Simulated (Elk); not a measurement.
# A series of single points on Hf$_{3}$Be

System: Hf$_{3}$Be (I4/mmm, 4 atoms in the cell).
Method: Kohn-Sham DFT of a periodic cell, PBE, APW+lo converged, no spin polarisation (Elk 11.2.3 (patched build)).

The 7 runs differ only in the geometry, by an even scaling of the cell at fixed fractional positions. The structure derives from a Materials Project entry.

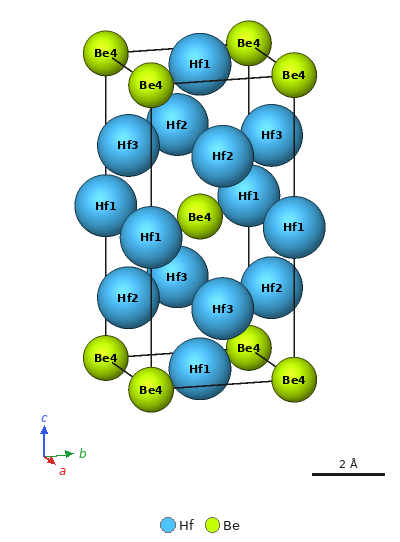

Figure 1. The structure of run 4 (spheres-only view of the cell 2 times as large as that of the calculation, set on its symmetry axes, seen slightly off an axis; atoms are numbered from 1 in the order of the input).

## The input (elk.in) of run 4
```
tasks
  0

xctype
  20

rgkmax
  10.0

gmaxvr
  20.0

lmaxapw
  10

lmaxo
  8

nrmtscf
  1.5

nxlo
  2

lorbcnd
  .true.

nempty
  8

epspot
  1e-06

epsengy
  1e-05

maxscl
  120

stype
  3

swidth
  0.001837466

tforce
  .true.

sppath
  './'

avec
  -3.95330705272 3.95330705272 8.22606474790
  3.95330705272 -3.95330705272 8.22606474790
  3.95330705272 3.95330705272 -8.22606474790

atoms
  2
  'Hf.in'
  3
  0.5000000000 0.5000000000 0.0000000000   0.000 0.000 0.000
  0.2500000000 0.7500000000 0.5000000000   0.000 0.000 0.000
  0.7500000000 0.2500000000 0.5000000000   0.000 0.000 0.000
  'Be.in'
  1
  0.0000000000 0.0000000000 0.0000000000   0.000 0.000 0.000

ngridk
  9 9 9
```

## Species file Hf.in of run 4
```
 'Hf'                                       : spsymb
 'hafnium'                                  : spname
  -72.0000                                  : spzn
   325367.3659                              : spmass
  0.235702E-06    2.6200    52.7922    700    : rminsp, rmt, rmaxsp, nrmt
  21                                        : nstsp
   1   0   1   2.00000  T                   : nsp, lsp, ksp, occsp, spcore
   2   0   1   2.00000  T
   2   1   1   2.00000  T
   2   1   2   4.00000  T
   3   0   1   2.00000  T
   3   1   1   2.00000  T
   3   1   2   4.00000  T
   3   2   2   4.00000  T
   3   2   3   6.00000  T
   4   0   1   2.00000  T
   4   1   1   2.00000  T
   4   1   2   4.00000  T
   4   2   2   4.00000  T
   4   2   3   6.00000  T
   4   3   3   6.00000  F
   4   3   4   8.00000  F
   5   0   1   2.00000  F
   5   1   1   2.00000  F
   5   1   2   4.00000  F
   5   2   2   2.00000  F
   6   0   1   2.00000  F
   1                                        : apword
    0.1500   0  F                           : apwe0, apwdm, apwve
   0                                        : nlx
   7                                        : nlorb
   0   2                                    : lorbl, lorbord
    0.1500   0  F                           : lorbe0, lorbdm, lorbve
    0.1500   1  F
   1   2                                    : lorbl, lorbord
    0.1500   0  F                           : lorbe0, lorbdm, lorbve
    0.1500   1  F
   2   2                                    : lorbl, lorbord
    0.1500   0  F                           : lorbe0, lorbdm, lorbve
    0.1500   1  F
   3   2                                    : lorbl, lorbord
    0.1500   0  F                           : lorbe0, lorbdm, lorbve
    0.1500   1  F
   3   2                                    : lorbl, lorbord
    0.1500   0  F                           : lorbe0, lorbdm, lorbve
   -0.5852   0  T
   0   2                                    : lorbl, lorbord
    0.1500   0  F                           : lorbe0, lorbdm, lorbve
   -2.4529   0  T
   1   2                                    : lorbl, lorbord
    0.1500   0  F                           : lorbe0, lorbdm, lorbve
   -1.2221   0  T
```

## Species file Be.in of run 4
```
 'Be'                                       : spsymb
 'beryllium'                                : spname
  -4.00000                                  : spzn
   16428.20280                              : spmass
  0.100000E-05    1.6800    40.4673    300    : rminsp, rmt, rmaxsp, nrmt
   2                                        : nstsp
   1   0   1   2.00000  T                   : nsp, lsp, ksp, occsp, spcore
   2   0   1   2.00000  F
   1                                        : apword
    0.1500   0  F                           : apwe0, apwdm, apwve
   0                                        : nlx
   2                                        : nlorb
   0   2                                    : lorbl, lorbord
    0.1500   0  F                           : lorbe0, lorbdm, lorbve
    0.1500   1  F
   1   2                                    : lorbl, lorbord
    0.1500   0  F                           : lorbe0, lorbdm, lorbve
    0.1500   1  F
```

Command:
```bash
OMP_NUM_THREADS=4 elk
```

Run 3 differs from it as follows:
```diff
-  -3.95330705272 3.95330705272 8.22606474790
-  3.95330705272 -3.95330705272 8.22606474790
-  3.95330705272 3.95330705272 -8.22606474790
+  -3.92677399118 3.92677399118 8.17085459618
+  3.92677399118 -3.92677399118 8.17085459618
+  3.92677399118 3.92677399118 -8.17085459618
```

## Results, with one run withheld

| run | volume per atom (Å³) | free energy per atom, from the lowest run given (meV) |
| --- | --- | --- |
| 1 | 17.908 | 24.50 |
| 2 | 18.289 | 10.65 |
| 3 | 18.670 | ? |
| 4 | 19.051 | 0.00 |
| 5 | 19.432 | 2.23 |
| 6 | 19.813 | 8.92 |
| 7 | 20.194 | 19.70 |

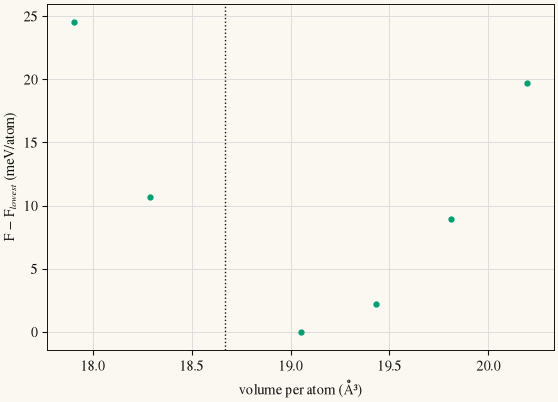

Figure 2. Free energy per atom of the runs given; the dotted line marks run 3.

What should run 3 give?

A cubic polynomial in V^(−2/3) (the Birch–Murnaghan form), fitted to the 6 runs given, misses them by under 0.01 meV per atom. With x = V^(−2/3) − 0.14002 Å⁻², it reads F = 0.0068451 − 164.93 x + 6.9842e+05 x² − 1.2535e+06 x³ (meV per atom). At run 3 it gives 2.65 meV per atom, and the run itself gives 2.65. The fit has its minimum at 19.062 Å³ per atom, where V d²F/dV² gives 102 GPa. Cell shape and fractional positions are held, so this is the stiffness under even scaling; the relaxed bulk modulus wasn't computed.

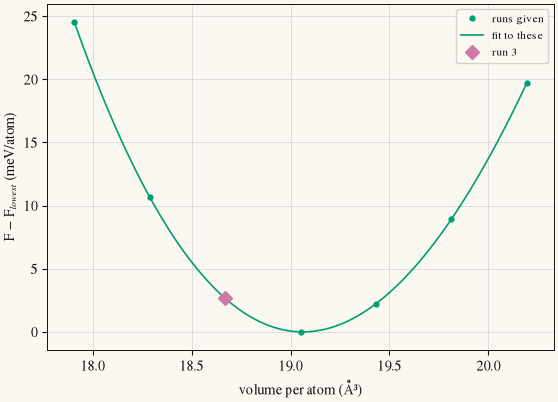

Figure 3. The fit and the withheld run.

## End of the output (run 3)
```
[...]
 total charge                :    220.0000000
 error                       :   0.2114682386E-02

┌──────────────────────────────┐
│ Self-consistent loop stopped │
└──────────────────────────────┘

Warning : core states of species 2 leak from the muffin-tin :   0.2065134210E-02

Wrote STATE.OUT

Warning : forces can be off the total's slope at a low rgkmax or by a GGA

Forces :
 species :    1 (Hf)
  atom :    1
   Hellmann-Feynman          :     0.00000000    0.00000000    0.00000000
   IBS                       :     0.00000000   -0.00000000   -0.00000000
   total force               :     0.00000000   -0.00000000   -0.00000000
   total magnitude           :     0.00000000
  atom :    2
   Hellmann-Feynman          :     0.00000000   -0.00000000    0.00000000
   IBS                       :    -0.00000000    0.00000000   -0.00000000
   total force               :     0.00000000   -0.00000000    0.00000000
   total magnitude           :     0.00000000
  atom :    3
   Hellmann-Feynman          :    -0.00000000    0.00000000    0.00000000
   IBS                       :     0.00000000   -0.00000000   -0.00000000
   total force               :    -0.00000000    0.00000000    0.00000000
   total magnitude           :     0.00000000
 species :    2 (Be)
  atom :    1
   Hellmann-Feynman          :     0.00000000    0.00000000   -0.00000000
   IBS                       :     0.00000000    0.00000000    0.00000000
   total force               :     0.00000000    0.00000000   -0.00000000
   total magnitude           :     0.00000000
```

Warnings of the run: core states of species 2 leak from the muffin-tin; forces can be off the total's slope: 2 to 8 per cent in diamond at rgkmax 7 and under, 4e-4 Ha/bohr in iron by PBE: check them with a larger rgkmax. Spin–orbit coupling is left out, which matters for Hf.

Time and hardware: 7 timed runs behind this (PBE equation of state; inputs of 4 atoms) took 5.7 to 6.7 min of wall time each (median 6.3 min), on 4 threads of Intel Xeon Platinum 8259CL (Skylake/Cascade Lake). The hosts were shared with other jobs, which can slow a run.
